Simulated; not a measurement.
# GdOF: which moments are parallel?

GdOF, trigonal, space group R3̄m (No. 166). Collinear spins, PBEsol+U. Red arrows stand for moments up, blue ones for moments down; the arrows' direction in space is only a way to draw them. Other atoms are drawn small. Thin lines mark a cell that repeats in the calculation.

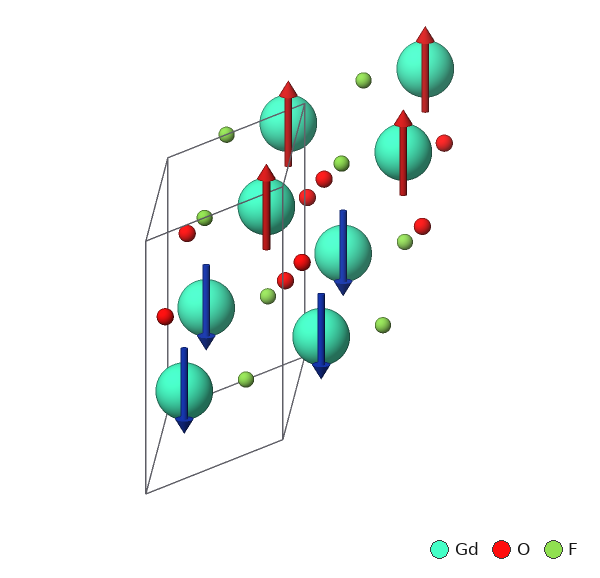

The Gd atoms carry 6.86 μB each, as the program attributes them to the atoms. Counted once each, as many moments point up as down, so the order is antiferromagnetic; the picture shows some atoms more than once. Seen from any one Gd atom, all three Gd at 3.64 Å are antiparallel; all six Gd at 3.86 Å are parallel; all three Gd at 4.18 Å are antiparallel. One run doesn't tell whether another order has a lower energy.

Run time: 17 s on 4 threads of Intel Xeon Platinum 8488C (Sapphire Rapids), shared host (SCF, PBEsol+U, spin-polarised, GdOF, 6 atoms, k-mesh 8×8×8, cutoff 420 eV).
